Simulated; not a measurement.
# Band-structure calculation of KSiH

KSiH (P4/nmm, 6 atoms in the cell), computed with DFT PBE, scalar-relativistic, plane waves, PAW, no spin polarisation.

The structure was made by a generator, so it may or may not be a known phase. Figures and captions count atoms from 1; the log counts them from 0 in places.

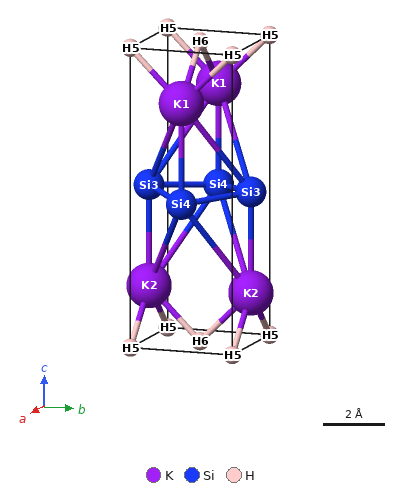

*The structure as given in the input (ball-and-stick view of the cell of the calculation, seen slightly off an axis; atoms are numbered from 1 in the order of the input). An atom can appear more than once, as a periodic image.*

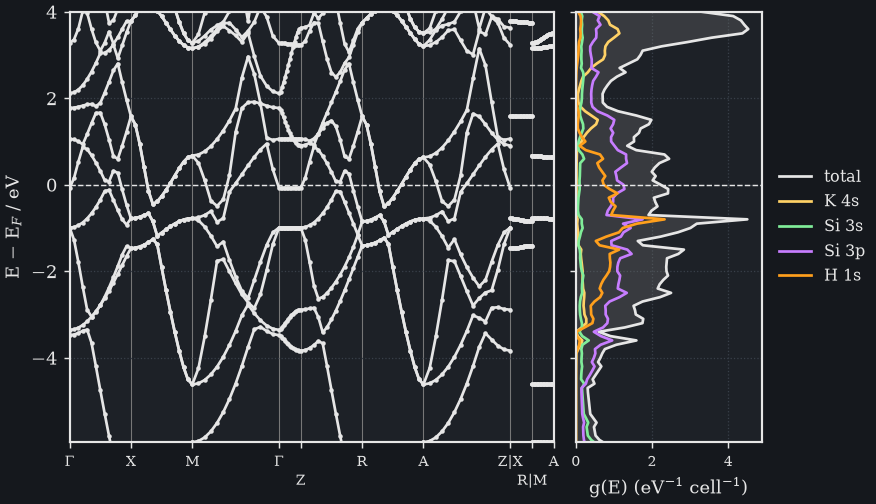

*Band structure along Γ–X–M–Γ–Z–R–A–Z|X–R|M–A and density of states (projected on Löwdin-orthogonalised atomic shells), with energies from the Fermi level.*

Bands cross the Fermi level: a metal at this level of theory.

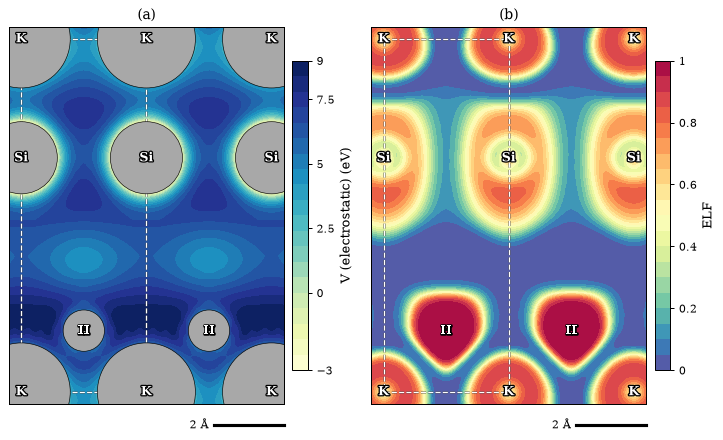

*(a) electrostatic potential (local pseudopotential plus Hartree) felt by an electron; (b) electron localisation function on the (010) plane of the conventional cell. Grey discs, where drawn, cover atomic cores.*

Atoms in the plane: K, Si and H. K–H (2.50 Å): the ELF climbs to about 1 towards the hydrogen, as it does in any bond to H. K–Si (3.39 Å): the ELF peaks at about 0.75 in the valence shell of Si, 1.0 Å from its nucleus, and drops to about 0.05 between the two atoms (no shared pair; the contact is polar). The strong features right at K lie inside the PAW spheres (semicore, d or f shells) and say nothing about bonding. Outside the cores the potential energy rises away from the atoms and is highest about 1.3 Å from the nearest atoms; outside the discs it spans about 11 eV, and its zero is arbitrary. Core electrons are frozen (PAW), so the fields are smoothed inside the atomic spheres.

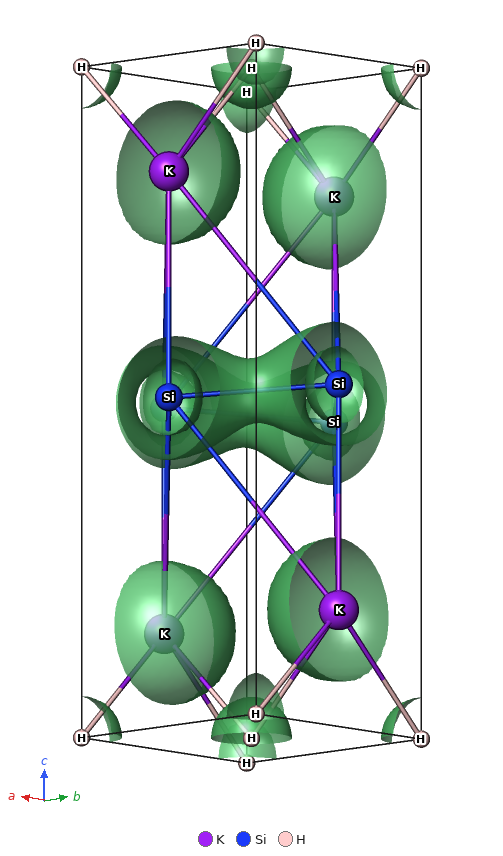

*Isosurface of the valence pseudo-density at 0.3 e/Å³ (green), seen at an oblique angle. Sticks mark near contacts. The outline is the cell set on symmetry axes.*

At this value the density is joined into sheets; it holds about 65 % of the electrons treated as valence (semicore included). It is pinched off along the K–H (2.50 Å) and K–Si (3.39 Å) contacts. On the grid the lowest density along these lines, outside the cores, is 0.11 e/Å³ (K–H, 2.50 Å), 0.39 e/Å³ (Si–Si, 2.54 Å) and 0.06 e/Å³ (K–Si, 3.39 Å).

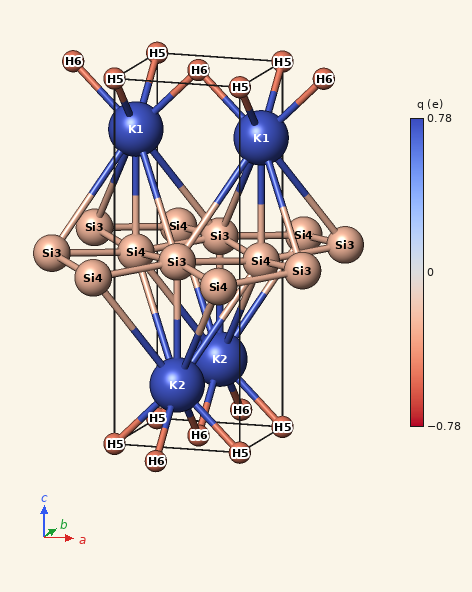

*Bader charges, as the colour of each atom (ball-and-stick view of the cell of the calculation, seen slightly off an axis; bonded neighbours outside the cell are drawn too; atoms are numbered from 1 in the order of the input).*

By element: K +0.74, Si −0.25 and H −0.49 e.

These pictures come from the run below.

The input
```yaml
crystal:
  lattice:
    - [3.5758892612, 0.0, 0.0]
    - [0.0, 3.5758892612, 0.0]
    - [0.0, 0.0, 10.0850728779]
  atoms:
    - { symbol: K, position: [0.0, 0.5, 0.8263940541] }
    - { symbol: K, position: [0.5, 0.0, 0.1736059459] }
    - { symbol: Si, position: [0.5, 0.0, 0.5102412012] }
    - { symbol: Si, position: [0.0, 0.5, 0.4897587988] }
    - { symbol: H, position: [0.0, 0.0, 0.0] }
    - { symbol: H, position: [0.5, 0.5, 0.0] }
basis:
  ecutwfc: 420
kpoints:
  mp_grid: { grid: [10, 10, 4] }
  band_path:
    path:
      - [[0.0, 0.0, 0.0], [0.0, 0.5, 0.0], [0.5, 0.5, 0.0], [0.0, 0.0, 0.0], [0.0, 0.0, 0.5], [0.0, 0.5, 0.5], [0.5, 0.5, 0.5], [0.0, 0.0, 0.5]]
      - [[0.0, 0.5, 0.0], [0.0, 0.5, 0.5]]
      - [[0.5, 0.5, 0.0], [0.5, 0.5, 0.5]]
    npoints: 14
hamiltonian:
  xc: pbe
scf:
  occupations: { method: gaussian, width: 0.1 }
  n_extra_bands: 15
output:
  forces: true
  stress: true
  eigenvalues: true
  populations: true
  dos: { projected: true, de: 0.02, nscf_kmesh: { grid: [12, 12, 5] } }
  bader: true
  write_density: true
  write_potential: true
  elf: true
  volumetric_format: npy
```

Command:
```bash
dft run input.yaml --threads 1 --pin off --max-ram 2560MiB --backend cpu --events-out ev --progress --plain --runs-dir out
```

The program's output
```
scf.n_extra_bands = 15 over 14 filled bands (N_el = 28.0): the run solves 29 bands
Engine: dft, x86_64-unknown-linux-gnu
Pseudopotentials: kind: paw
Pseudopotential: K, paw, valence charge 9, recommended cutoff 420 eV (normal), K.paw
Pseudopotential: Si, paw, valence charge 4, recommended cutoff 420 eV (normal), Si.paw
Pseudopotential: H, paw, valence charge 1, recommended cutoff 420 eV (normal), H.paw
Functional definition: PBE
  parameter kappa = 0.804
  parameter beta = 0.06672455060314922
  exchange = pbe_x(kappa = kappa, mu = beta*pi^2/3)
  correlation = pbe_c(beta = beta)
Crystal: 6 atoms, lattice volume = 128.958 Å³
Basis set: ecut = 420 eV, 2509 PW (Γ), exchange–correlation on 48×48×144 points (8 copies of the dense FFT grid, shifted against one another)
Bands: 29, of which v1, the nominal top of the filled ones, is band 14 counted from 1 (13 counted from 0)
Symmetry: 16 space group operations
Space group: P4/nmm (ITA 129), of the structure as read, at distance tolerance 5.1e-5 Å
k-points: 63 of 400
Non-local potential: K, projectors of the file, l = 0: 3, l = 1: 2, l = 2: 2
Non-local potential: Si, projectors of the file, l = 0: 2, l = 1: 2, l = 2: 2
Non-local potential: H, projectors of the file, l = 0: 2, l = 1: 1
PAW form: soft (Blöchl's): semilocal exchange-correlation on the pseudo side does not see the compensation charge
PAW one-centre angular grid: K, 110 points (default); XC on 64 Gauss nodes
PAW one-centre angular grid: Si, 110 points (default); XC on 64 Gauss nodes
PAW one-centre angular grid: H, 110 points (default); XC on 64 Gauss nodes
Initial density: superposition of atomic densities (neutral atoms: chi_scale 0, normalization atom), corrected by the library's trained network
Initial wavefunctions: pseudopotential atomic-orbital guess
Functional: x = pbe(κ = 0.804, μ = 0.2195149727645171), c = pbe(β = 0.06672455060314922)
SCF iter   1: F=—  HF=-4376.572093 eV  |F-HF|=—  |Δ(HF+E_count)|=         —  Δρ=2.57e-3  dr2=8.95e-2  ethr=1.77e-3  ⟨swp⟩=6.1  Hψ=9487  notcnv=0  defer=295
preconditioner: auto → LDOS  [metal: Δε(μ)=0.041 eV  Ē_g=14.247 eV  σ=0.100 eV  W_gap=0.23  n_scr=18 (ndim 8)  ℏωp=16.0 eV  f_vac=0.014  D(μ)=2.71/eV (n_scr^D=18)  β→1.0]
SCF iter   2: F=—  HF=-4376.568357 eV  |F-HF|=—  |Δ(HF+E_count)|=   3.74e-3  Δρ=2.09e-3  dr2=3.62e-2  ethr=3.20e-4  ⟨swp⟩=2.0  Hψ=2512  notcnv=0  defer=371
SCF iter   3: F=—  HF=-4376.566983 eV  |F-HF|=—  |Δ(HF+E_count)|=   1.37e-3  Δρ=3.39e-4  dr2=3.42e-4  ethr=1.29e-4  ⟨swp⟩=1.0  Hψ=1286  notcnv=0  defer=371
SCF iter   4: F=—  HF=-4376.567067 eV  |F-HF|=—  |Δ(HF+E_count)|=   8.41e-5  Δρ=2.98e-4  dr2=5.03e-4  ethr=1.22e-6  ⟨swp⟩=2.1  Hψ=1942  notcnv=0  defer=371
SCF iter   5: F=—  HF=-4376.567050 eV  |F-HF|=—  |Δ(HF+E_count)|=   1.62e-5  Δρ=1.15e-4  dr2=2.39e-5  ethr=1.22e-6  ⟨swp⟩=1.0  Hψ=1286  notcnv=0  defer=371
SCF iter   6: F=—  HF=-4376.566996 eV  |F-HF|=—  |Δ(HF+E_count)|=   5.49e-5  Δρ=4.11e-5  dr2=3.31e-6  ethr=8.55e-8  ⟨swp⟩=2.0  Hψ=1771  notcnv=0  defer=371
SCF iter   7: F=—  HF=-4376.566996 eV  |F-HF|=—  |Δ(HF+E_count)|=   5.88e-7  Δρ=1.25e-5  dr2=1.34e-6  ethr=1.18e-8  ⟨swp⟩=2.0  Hψ=1982  notcnv=0  defer=371
SCF iter   8: F=-4376.566996 eV  HF=-4376.566996 eV  |F-HF|=3.64e-8  |Δ(HF+E_count)|=   6.27e-8  Δρ=3.64e-6  dr2=5.06e-8  ethr=3.57e-10  ⟨swp⟩=13.8  Hψ=14339  notcnv=0
SCF 1 converged in 8 iterations: F = -4376.566996 eV  dr2 = 5.06e-8
  greatest PAW one-centre occupation: 0.988 electrons in one spin orbital (limit 2), on the K atom at site 1 (counted from 0), in its partial waves of l = 0
NSCF: frozen V_eff on 129 k-points
NSCF: frozen V_eff on 84 k-points
SCF converged after 8 iterations
Free energy (F): -4376.566996 eV
Harris-Foulkes:  -4376.566996 eV  (|F-HF|=3.64e-8)
Internal energy: -4376.548519 eV  (E = F + TS)
E sigma→0 (E₀):  -4376.557757 eV
Entropy (-TS):   -0.018477 eV (-3.080 meV/atom)
Fermi energy:    3.979053 eV
--- Per-component energies (eV) ---
  E_band       = -216.256096
  E_kinetic    = 612.273378
  E_local      = -1325.070887  (includes V_loc(G=0)·N_el)
  E_nonlocal   = 79.353300
  E_hartree    = 462.133107
  E_xc         = -396.902879
  E_vxc        = -444.096636  (∫ρ·V_xc dr)
  E_paw        = -2589.172479  (= ΣΔE_a)
  E_vpaw       = -62.982296  (= ΣTr[D̂ρ^β])
  E_aug_tail   = -0.002144  (compensation charges beyond the density's cutoff)
  E_ewald      = -1219.159913
  E_smearing   = -0.018477  (= −TS)
  E_closure    = 0.000000  (closes the sum)
  Σ components = -4376.566996   (vs F -4376.566996, Δ=0.00e0)
--- Forces (eV/Å), atoms counted from 1 ---
  atom   1  K      0.00000000     0.00000000    -0.00018952
  atom   2  K      0.00000000     0.00000000     0.00018952
  atom   3  Si     0.00000000     0.00000000     0.00066255
  atom   4  Si    -0.00000000     0.00000000    -0.00066255
  atom   5  H     -0.00000000     0.00000000     0.00000000
  atom   6  H     -0.00000000     0.00000000     0.00000000
  max |Σ_I F_I| component: 6.61e-20 eV/Å
--- Stress (GPa, compression-positive) ---
       -0.005541       0.000000       0.000000
        0.000000      -0.005541       0.000000
        0.000000       0.000000      -0.003697
  P = ⅓ Tr σ = -0.0049 GPa (-0.049 kbar)
--- Band table (eV; the first three rows and the last of 63) ---
  k-point 0: bands = ["-26.2322", "-26.2223", "-9.7866", "-9.6084", "-9.5970", "-9.5970", "-9.5809", "-9.5809", "-6.8236", "0.5015", "0.6234", "2.9871", "2.9871", "3.9012", "5.0413", "5.7542", "6.0913", "7.2532", "8.9334", "9.0840", "9.5840", "10.8991", "11.0765", "11.0765", "11.4514", "11.4514", "11.9759", "12.9277", "13.2509"]
  k-point 1: bands = ["-26.2322", "-26.2223", "-9.7792", "-9.6170", "-9.5969", "-9.5969", "-9.5809", "-9.5809", "-6.8209", "0.2542", "0.9213", "2.9872", "2.9872", "3.9026", "5.0431", "5.1717", "6.8825", "7.2322", "8.8980", "9.1224", "9.1677", "10.7871", "10.8840", "10.8840", "11.8354", "11.8354", "12.2465", "12.9361", "13.0795"]
  k-point 2: bands = ["-26.2322", "-26.2223", "-9.7710", "-9.6265", "-9.5969", "-9.5969", "-9.5809", "-9.5809", "-6.8182", "0.1407", "1.0891", "2.9873", "2.9873", "3.9039", "4.8834", "5.0447", "7.2120", "7.6071", "8.4527", "8.8800", "9.2604", "10.6676", "10.7799", "10.7799", "12.3858", "12.3858", "12.4955", "12.5999", "12.5999"]
  k-point 62: bands = ["-26.1449", "-26.1449", "-10.0079", "-10.0079", "-9.9538", "-9.9538", "-9.5404", "-9.5404", "-1.9756", "-1.9756", "-0.6388", "-0.6388", "3.1972", "3.1972", "4.6099", "4.6099", "7.1838", "7.1838", "7.4845", "7.4845", "9.9962", "9.9962", "10.3953", "10.3953", "12.3863", "12.3863", "12.7850", "12.7850", "14.0163"]
--- Löwdin populations: 6 sites ---
  site symbol       q [e]
     0      K      8.2574
     1      K      8.2574
     2     Si      4.1888
     3     Si      4.1888
     4      H      1.4456
     5      H      1.4456
  spilling = 0.007731 (of n_electrons = 28.000000)
--- Bader charges: 6 sites ---
  site symbol  charge [e]  shift [e]
     0      K      0.7431     0.0000
     1      K      0.7430     0.0000
     2     Si     -0.2485     0.0000
     3     Si     -0.2485     0.0000
     4      H     -0.4945     0.0000
     5      H     -0.4945     0.0000
  estimated error of the sums over rays = 1.3e-4 e
```

File populations.tsv
```
# site	symbol	l	j	q
# orbitals = lowdin
# n_electrons = 28.000000
# spilling = 0.007731
0	K	0_3S	-	1.981696
0	K	0_4S	-	0.293527
0	K	1_3P	-	5.982211
1	K	0_3S	-	1.981696
1	K	0_4S	-	0.293527
1	K	1_3P	-	5.982211
2	Si	0_3S	-	1.433378
2	Si	1_3P	-	2.755376
3	Si	0_3S	-	1.433378
3	Si	1_3P	-	2.755376
4	H	0_1S	-	1.445573
5	H	0_1S	-	1.445573
```

Summary

| quantity | value |
| --- | --- |
| outcome | converged |
| space group (tolerance 0.01 Å) | P4/nmm (129) |
| electrons treated | 28 |
| free energy | −4376.5670 eV |
| Fermi energy | 3.979 eV |
| gap on the k-point mesh | none (metallic) |
| pressure | 0.00 GPa |
| largest force (length of the vector) | 0.001 eV/Å |
| hardware | 1 thread of Intel Xeon @ 2.70GHz, 189 GiB of memory available, shared host |
| wall time | 69 s |
| peak memory | 0.57 GiB |
